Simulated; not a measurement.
# Run report: Pt17AsSe36 (charge +1), single-point calculation (part 1 of 3)

- system: Pt17AsSe36 (defect cell, 54 atoms in the cell, total charge +1)
- method: DFT PBE, scalar-relativistic, plane waves, PAW, spin-polarised

The structure derives from an entry of the Crystallography Open Database.

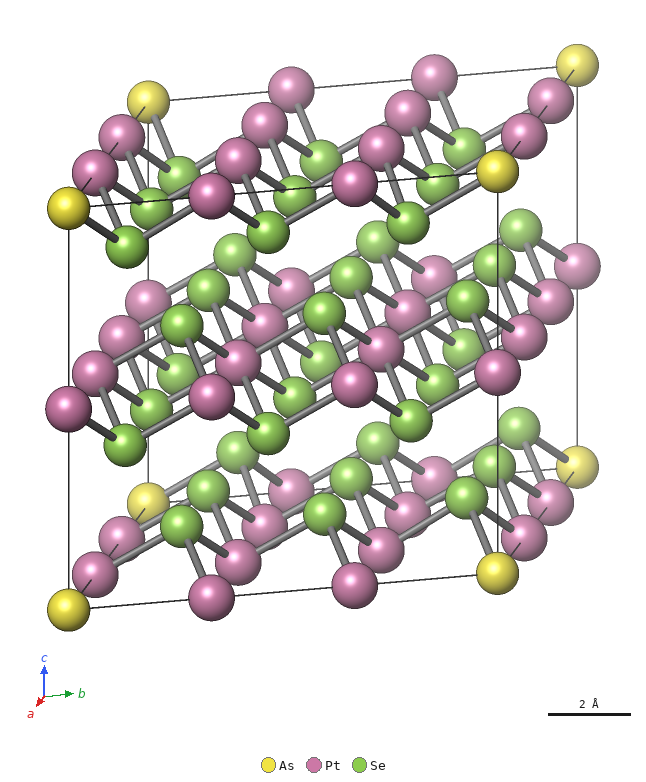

Fig. 1: The structure as given in the input (ball-and-stick view of the cell of the calculation, seen slightly off an axis). An atom can appear more than once, as a periodic image.

## Input file
```yaml
crystal:
  lattice:
    - [11.172, 0.0, 0.0]
    - [-5.586, 9.675236, 0.0]
    - [0.0, 0.0, 10.124]
  atoms:
    - { symbol: As, position: [-1.39173e-05, 4.3412e-05, -0.0001003787], spin: 0.2 }
    - { symbol: Pt, position: [-4.50237e-05, -9.264e-07, 0.4998724563] }
    - { symbol: Pt, position: [-1.87023e-05, 0.3331799481, -9.87312e-05] }
    - { symbol: Pt, position: [-4.45212e-05, 0.3335502029, 0.4998714131] }
    - { symbol: Pt, position: [-1.57499e-05, 0.6668966352, -0.0001019547] }
    - { symbol: Pt, position: [-4.52588e-05, 0.6664471452, 0.4998816598] }
    - { symbol: Pt, position: [0.3331236772, 3.86099e-05, -0.0001044048] }
    - { symbol: Pt, position: [0.3335059947, -1.6289e-06, 0.4998705169] }
    - { symbol: Pt, position: [0.3331273323, 0.3331841582, -9.38447e-05] }
    - { symbol: Pt, position: [0.3335046383, 0.333549012, 0.4998743848] }
    - { symbol: Pt, position: [0.3333148043, 0.6667063878, -0.0003602848] }
    - { symbol: Pt, position: [0.3332866828, 0.6666648634, 0.5028391499] }
    - { symbol: Pt, position: [0.6668394496, 3.5418e-05, -8.95156e-05] }
    - { symbol: Pt, position: [0.6664023356, -4.579e-07, 0.4998737796] }
    - { symbol: Pt, position: [0.6666445256, 0.3333684915, 0.0001735541] }
    - { symbol: Pt, position: [0.6666211862, 0.3333323123, 0.4969071563] }
    - { symbol: Pt, position: [0.6668391505, 0.6668932242, -0.0001060717] }
    - { symbol: Pt, position: [0.6664029634, 0.6664480487, 0.4998723802] }
    - { symbol: Se, position: [0.1150554971, 0.230185329, 0.1372272483], spin: 0.2 }
    - { symbol: Se, position: [0.1111672609, 0.2224254355, 0.6291812287] }
    - { symbol: Se, position: [0.1108019821, 0.5554477667, 0.1294805028] }
    - { symbol: Se, position: [0.1104997225, 0.555270393, 0.6302539597] }
    - { symbol: Se, position: [0.1150510962, 0.8849683644, 0.137217366], spin: 0.2 }
    - { symbol: Se, position: [0.111169139, 0.8887870621, 0.6291785938] }
    - { symbol: Se, position: [0.4443257482, 0.2222074463, 0.1292188574] }
    - { symbol: Se, position: [0.4453313985, 0.2226868122, 0.6287947733] }
    - { symbol: Se, position: [0.4445734434, 0.5554522901, 0.1294810813] }
    - { symbol: Se, position: [0.4446822707, 0.5552717975, 0.6302530321] }
    - { symbol: Se, position: [0.4445651778, 0.8892143036, 0.1294827078] }
    - { symbol: Se, position: [0.4446837506, 0.8894565542, 0.6302526605] }
    - { symbol: Se, position: [0.7778069385, 0.2222102175, 0.1292185539] }
    - { symbol: Se, position: [0.7772679179, 0.2226886977, 0.6287933416] }
    - { symbol: Se, position: [0.7778083091, 0.555691062, 0.1292143692] }
    - { symbol: Se, position: [0.7772656875, 0.5546232335, 0.6287954451] }
    - { symbol: Se, position: [0.7698452103, 0.8849616409, 0.1372219753], spin: 0.2 }
    - { symbol: Se, position: [0.7775290088, 0.8887870605, 0.6291767511] }
    - { symbol: Se, position: [0.222384687, 0.111214032, 0.3705686014] }
    - { symbol: Se, position: [0.2301345314, 0.1151181483, 0.8625774146], spin: 0.2 }
    - { symbol: Se, position: [0.2226428638, 0.4453745244, 0.3709521728] }
    - { symbol: Se, position: [0.2221574671, 0.4443894489, 0.8705905721] }
    - { symbol: Se, position: [0.2226396835, 0.7773114617, 0.3709549067] }
    - { symbol: Se, position: [0.2221577351, 0.777860847, 0.8705842408] }
    - { symbol: Se, position: [0.5552270773, 0.1105450981, 0.3694912802] }
    - { symbol: Se, position: [0.5553950683, 0.1108593308, 0.870332045] }
    - { symbol: Se, position: [0.555227258, 0.4447281342, 0.3694913977] }
    - { symbol: Se, position: [0.5553905218, 0.4446195796, 0.8703303081] }
    - { symbol: Se, position: [0.5545795997, 0.7773132309, 0.3709535112] }
    - { symbol: Se, position: [0.5556298516, 0.7778629576, 0.8705871364] }
    - { symbol: Se, position: [0.8887398011, 0.1112141141, 0.3705689401] }
    - { symbol: Se, position: [0.8849058122, 0.1151076803, 0.8625813352], spin: 0.2 }
    - { symbol: Se, position: [0.8894130967, 0.444730258, 0.3694912492] }
    - { symbol: Se, position: [0.8891536289, 0.4446232585, 0.8703320911] }
    - { symbol: Se, position: [0.8887414002, 0.7775700643, 0.370572222] }
    - { symbol: Se, position: [0.8849123373, 0.7698955439, 0.8625750886], spin: 0.2 }
magnetization:
  spin_polarized: true
total_charge: 1
basis:
  ecutwfc: 420
  fft_grid_basis: typed
kpoints:
  mp_grid: { grid: [3, 3, 1] }
hamiltonian:
  xc: pbe
  pseudopotentials: { kind: paw }
scf:
  occupations: { method: gaussian, width: 0.05 }
output:
  forces: true
  stress: false
  eigenvalues: true
  bader: true
  write_density: true
  volumetric_format: npy
  populations: true
```

Machine: 8 threads of Arm Neoverse V2, 24 GiB of memory available, shared host.

Launched with:
```bash
dft run input.yaml --threads 8 --pin off --max-ram 16384MiB --backend cpu --events-out ev --progress --plain --runs-dir out
```

## What the program printed
```
Warning: the atoms were moved onto the symmetric positions of the space group found under crystal.symmetry.tolerance 1.0e-5 (fractional; no operation is sought that the atoms, as they stand in a round, miss by more than twice it, and no atom is moved by as much as it), and the run uses the moved positions. Before a round's move an operation carried an atom to 1.78e-4 Å from where it should land, the largest such distance. Atom 6 (counting from 0) moved farthest, by 8.91e-5 Å; the longest move in fractions of the cell, of whichever atom, is 0.92 of the tolerance, in 1 round. To run the atoms as typed, lower crystal.symmetry.tolerance until the operations that they miss are no longer found, or set crystal.symmetry.detect: false (a key that needs symmetry detection or time reversal refuses this as the deck is read). The positions used, in the order of the run's atom list: position: [-1.9265673148141943e-5, 4.3412e-5, -0.0001003787]; position: [-4.143487314813874e-5, -9.264e-7, 0.4998724563]; position: [-2.190987314814744e-5, 0.33318205315000005, -9.628794999996069e-5]; position: [-4.104542314816667e-5, 0.33354960744999995, 0.49987289895]; position: [-2.1809773148169897e-5, 0.6668949297, -0.00010401320000001284]; position: [-4.105842314822055e-5, 0.66644759695, 0.49987702]; position: [0.33311885112685186, 3.701395e-5, -9.696020000003828e-5]; position: [0.3335106289268518, -1.0434000000167478e-6, 0.49987214825000004]; position: [0.33312201967685184, 0.33318205315000005, -9.628795000003931e-5]; position: [0.3335087095268518, 0.33354960744999995, 0.49987289895]; position: [0.33331222222685186, 0.6667063878, -0.0003602848]; position: [0.33329146002685184, 0.6666648634, 0.5028391499]; position: [0.6668362194768518, 3.701395e-5, -9.696019999996172e-5]; position: [0.6664063843268517, -1.043399999983252e-6, 0.49987214825000004]; position: [0.6666432740768518, 0.3333684915, 0.0001735541]; position: [0.6666251844768518, 0.3333323123, 0.4969071563]; position: [0.6668347961268518, 0.6668949297, -0.00010401319999998716]; position: [0.6664067120268519, 0.66644759695, 0.49987702]; position: [0.11505169282685186, 0.230185329, 0.1372272483]; position: [0.11117174607685189, 0.2224254355, 0.6291812287]; position: [0.11079944272685181, 0.5554500283999999, 0.12948079205000002]; position: [0.1105036529768519, 0.55527109525, 0.6302534959]; position: [0.11504279172685189, 0.88496500265, 0.13721967065000001]; position: [0.11117262367685192, 0.8887870613, 0.62917767245]; position: [0.4443235419268518, 0.22220883190000001, 0.12921870565]; position: [0.4453351174768518, 0.22268775494999998, 0.6287940574499999]; position: [0.44456864232685184, 0.5554500283999999, 0.12948079205000002]; position: [0.4446854989268519, 0.55527109525, 0.6302534959]; position: [0.44456618012685184, 0.8892143036, 0.1294827078]; position: [0.44468730542685186, 0.8894565542, 0.6302526605]; position: [0.7778033466268519, 0.22220883190000001, 0.12921870565]; position: [0.7772706941268519, 0.22268775494999998, 0.6287940574499999]; position: [0.7778045593268518, 0.555691062, 0.1292143692]; position: [0.7772706450768518, 0.5546232335, 0.6287954451]; position: [0.7698402675768518, 0.88496500265, 0.13721967065000001]; position: [0.7775324942768518, 0.8887870613, 0.62917767245]; position: [0.22238852832685188, 0.11121407305, 0.37056877075]; position: [0.23012722807685185, 0.11511291430000001, 0.8625793749]; position: [0.22264629052685186, 0.4453745244, 0.3709521728]; position: [0.22215375277685187, 0.4443894489, 0.8705905721]; position: [0.2226456856768519, 0.7773123463, 0.37095420895]; position: [0.22215444887685185, 0.7778619023, 0.8705856886]; position: [0.5552315773768518, 0.1105450981, 0.3694912802]; position: [0.5553886937268518, 0.1108593308, 0.870332045]; position: [0.5552312379768518, 0.4447291961, 0.36949132345]; position: [0.5553891040268518, 0.44462141904999997, 0.8703311996]; position: [0.5545847172768518, 0.7773123463, 0.37095420895]; position: [0.5556255100768518, 0.7778619023, 0.8705856886]; position: [0.8887436013768518, 0.11121407305, 0.37056877075]; position: [0.8849037428768518, 0.11511291430000001, 0.8625793749]; position: [0.8894160147768518, 0.4447291961, 0.36949132345]; position: [0.8891503716768518, 0.44462141904999997, 0.8703311996]; position: [0.8887440604768518, 0.7775700643, 0.370572222]; position: [0.8849068002768519, 0.7698955439, 0.8625750886];
Engine: dft, aarch64-unknown-linux-gnu
Pseudopotentials: kind: paw
Pseudopotential: As, paw, valence charge 15, recommended cutoff 420 eV (normal), As.paw
Pseudopotential: Pt, paw, valence charge 18, recommended cutoff 420 eV (normal), Pt.paw
Pseudopotential: Se, paw, valence charge 16, recommended cutoff 420 eV (normal), Se.paw
Functional definition: PBE
  parameter kappa = 0.804
  parameter beta = 0.06672455060314922
  exchange = pbe_x(kappa = kappa, mu = beta*pi^2/3)
  correlation = pbe_c(beta = beta)
Crystal: 54 atoms, lattice volume = 1094.321 Å³
Basis set: ecut = 420 eV, 21339 PW (Γ), exchange–correlation on 150×150×144 points (8 copies of the dense FFT grid, shifted against one another)
Bands: 539, of which v1, the nominal top of the filled ones, is band 448 counted from 1 (447 counted from 0)
Symmetry: 2 space group operations
Space group: Cm (ITA 8), of the structure as read, at distance tolerance 1.0e-4 Å
Magnetic group: BNS 8.32 (UNI 39), of the structure as read, at distance tolerance 1.0e-4 Å
k-points: 4 of 9 (time reversal used)
Non-local potential: As, projectors of the file, l = 0: 2, l = 1: 2, l = 2: 3, l = 3: 1
Non-local potential: Pt, projectors of the file, l = 0: 3, l = 1: 2, l = 2: 2, l = 3: 1
Non-local potential: Se, projectors of the file, l = 0: 2, l = 1: 2, l = 2: 3, l = 3: 1
PAW form: soft (Blöchl's): semilocal exchange-correlation on the pseudo side does not see the compensation charge
PAW one-centre angular grid: As, 590 points (default); XC on 64 Gauss nodes
PAW one-centre angular grid: Pt, 590 points (default); XC on 64 Gauss nodes
PAW one-centre angular grid: Se, 590 points (default); XC on 64 Gauss nodes
Initial density: superposition of atomic densities (chi_scale 0.1, normalization cell)
Starting moments: Σ|m| = 1.4 μB on 7 of 54 sites
Initial wavefunctions: pseudopotential atomic-orbital guess
Functional: x = pbe(κ = 0.804, μ = 0.2195149727645171), c = pbe(β = 0.06672455060314922)
SCF iter   1: F=—  HF=-414675.338228 eV  |F-HF|=—  |Δ(HF+E_count)|=         —  Δρ=3.73e-2 (↑3.73e-2 ↓3.73e-2)  dr2=6.12e1  dr2_m=3.24e-2  M=0.094 μB ∫|m|=0.213 μB  β_m=0.30  ethr=3.10e-3  ⟨swp⟩=5.0  Hψ=13640  notcnv=0  defer=141
Mixer restart at iter 1: flushing history
preconditioner: auto → Kerker (q_TF=auto, 2.639 Å⁻¹)  [metal: Δε(μ)=0.039 eV  Ē_g=9.937 eV  σ=0.050 eV  W_gap=0.42  n_scr=332 (ndim 8)  ℏωp=22.2 eV  f_vac=0.013  D(μ)=4.32/eV (n_scr^D=8)]
spin=Collinear: Kerker preconditioning applied to the charge; magnetization (m = ρ↑ − ρ↓) channel mixes plain (no charge-response kernel on spin).
SCF iter   2: F=—  HF=-414667.578079 eV  |F-HF|=—  |Δ(HF+E_count)|=    7.76e0  Δρ=2.10e-2 (↑2.10e-2 ↓2.10e-2)  dr2=1.41e1  dr2_m=1.68e-2  M=0.088 μB ∫|m|=0.170 μB  β_m=0.44  ethr=3.10e-3  ⟨swp⟩=2.0  Hψ=5548  notcnv=0  defer=664
SCF iter   3: F=—  HF=-414665.935151 eV  |F-HF|=—  |Δ(HF+E_count)|=    1.64e0  Δρ=6.84e-3 (↑6.76e-3 ↓6.84e-3)  dr2=9.87e-1  dr2_m=2.89e-3  M=0.060 μB ∫|m|=0.098 μB  β_m=0.72  ethr=1.58e-3  ⟨swp⟩=2.0  Hψ=5480  notcnv=0  defer=666
SCF iter   4: F=—  HF=-414666.138368 eV  |F-HF|=—  |Δ(HF+E_count)|=   2.03e-1  Δρ=1.81e-3 (↑1.78e-3 ↓1.81e-3)  dr2=1.69e-1  dr2_m=7.69e-5  M=0.016 μB ∫|m|=0.032 μB  β_m=0.72  ethr=1.10e-4  ⟨swp⟩=2.2  Hψ=6634  notcnv=0  defer=660
preconditioner: auto → Resta (q_TF=auto, 2.639 Å⁻¹)  ε∞=5.9  [insulator: Δε(μ)=0.097 eV  Ē_g=10.059 eV  σ=0.050 eV  W_gap=0.78  n_scr=332 (ndim 8)  ℏωp=22.2 eV  f_vac=0.021  D(μ)=11.87/eV (n_scr^D=58)  ε∞_Penn≈5.9]
spin=Collinear: Resta preconditioning applied to the charge; magnetization (m = ρ↑ − ρ↓) channel mixes plain (no charge-response kernel on spin).
SCF iter   5: F=—  HF=-414666.110299 eV  |F-HF|=—  |Δ(HF+E_count)|=   2.81e-2  Δρ=7.33e-4 (↑7.33e-4 ↓7.16e-4)  dr2=3.64e-2  dr2_m=6.04e-6  M=0.003 μB ∫|m|=0.012 μB  β_m=0.75  ethr=1.88e-5  ⟨swp⟩=2.0  Hψ=7110  notcnv=0  defer=660
SCF iter   6: F=—  HF=-414666.118698 eV  |F-HF|=—  |Δ(HF+E_count)|=   8.40e-3  Δρ=3.35e-4 (↑3.35e-4 ↓3.31e-4)  dr2=8.07e-3  dr2_m=1.90e-6  M=0.001 μB ∫|m|=0.006 μB  β_m=0.85  ethr=4.07e-6  ⟨swp⟩=2.0  Hψ=7664  notcnv=0  defer=660
SCF iter   7: F=—  HF=-414666.123311 eV  |F-HF|=—  |Δ(HF+E_count)|=   4.61e-3  Δρ=2.14e-4 (↑2.14e-4 ↓2.14e-4)  dr2=5.33e-3  dr2_m=1.68e-7  M=0.001 μB ∫|m|=0.002 μB  β_m=0.77  ethr=9.00e-7  ⟨swp⟩=2.0  Hψ=7472  notcnv=0  defer=660
SCF iter   8: F=—  HF=-414666.123404 eV  |F-HF|=—  |Δ(HF+E_count)|=   9.35e-5  Δρ=7.72e-5 (↑7.72e-5 ↓7.61e-5)  dr2=4.78e-4  dr2_m=3.70e-8  M=0.000 μB ∫|m|=0.001 μB  β_m=0.89  ethr=5.94e-7  ⟨swp⟩=2.0  Hψ=7580  notcnv=0  defer=660
SCF iter   9: F=—  HF=-414666.123550 eV  |F-HF|=—  |Δ(HF+E_count)|=   1.46e-4  Δρ=5.68e-5 (↑5.68e-5 ↓5.64e-5)  dr2=2.38e-4  dr2_m=3.01e-9  M=0.000 μB ∫|m|=0.000 μB  β_m=0.75  ethr=5.33e-8  ⟨swp⟩=2.0  Hψ=7670  notcnv=0  defer=660
SCF iter  10: F=—  HF=-414666.123531 eV  |F-HF|=—  |Δ(HF+E_count)|=   1.85e-5  Δρ=1.56e-5 (↑1.56e-5 ↓1.56e-5)  dr2=1.31e-5  dr2_m=3.94e-10  M=0.000 μB ∫|m|=0.000 μB  β_m=0.78  ethr=2.66e-8  ⟨swp⟩=2.0  Hψ=6632  notcnv=0  defer=660
SCF iter  11: F=—  HF=-414666.123556 eV  |F-HF|=—  |Δ(HF+E_count)|=   2.52e-5  Δρ=8.47e-6 (↑8.47e-6 ↓8.37e-6)  dr2=4.35e-6  dr2_m=1.24e-10  M=-0.000 μB ∫|m|=0.000 μB  β_m=0.89  ethr=1.46e-9  ⟨swp⟩=2.0  Hψ=5912  notcnv=0  defer=660
SCF iter  12: F=—  HF=-414666.123562 eV  |F-HF|=—  |Δ(HF+E_count)|=   5.18e-6  Δρ=5.06e-6 (↑5.06e-6 ↓5.02e-6)  dr2=2.92e-6  dr2_m=3.07e-11  M=-0.000 μB ∫|m|=0.000 μB  β_m=0.80  ethr=4.86e-10  ⟨swp⟩=2.0  Hψ=6158  notcnv=0  defer=660
SCF iter  13: F=—  HF=-414666.123562 eV  |F-HF|=—  |Δ(HF+E_count)|=   1.82e-8  Δρ=1.57e-6 (↑1.57e-6 ↓1.55e-6)  dr2=1.19e-7  dr2_m=1.14e-11  M=-0.000 μB ∫|m|=0.000 μB  β_m=0.86  ethr=3.26e-10  ⟨swp⟩=2.0  Hψ=6632  notcnv=0  defer=660
SCF iter  14: F=-414666.123562 eV  HF=-414666.123562 eV  |F-HF|=3.66e-8  |Δ(HF+E_count)|=   1.43e-7  Δρ=9.13e-7 (↑9.07e-7 ↓9.13e-7)  dr2=7.37e-8  dr2_m=2.51e-12  M=-0.000 μB ∫|m|=0.000 μB  ethr=1.12e-11  ⟨swp⟩=9.5  Hψ=21297  notcnv=0
SCF 1 converged in 14 iterations: F = -414666.123562 eV  dr2 = 7.37e-8
  greatest PAW one-centre occupation: 1.000 electrons in one spin orbital (limit 2), on the Pt atom at site 17 (counted from 0), in its partial waves of l = 0
```

The run behind this (54 atoms in its input) took 5.8 min (wall time) on 8 threads of Arm Neoverse V2. The machine was shared, so the time is rough. The program was a development build.
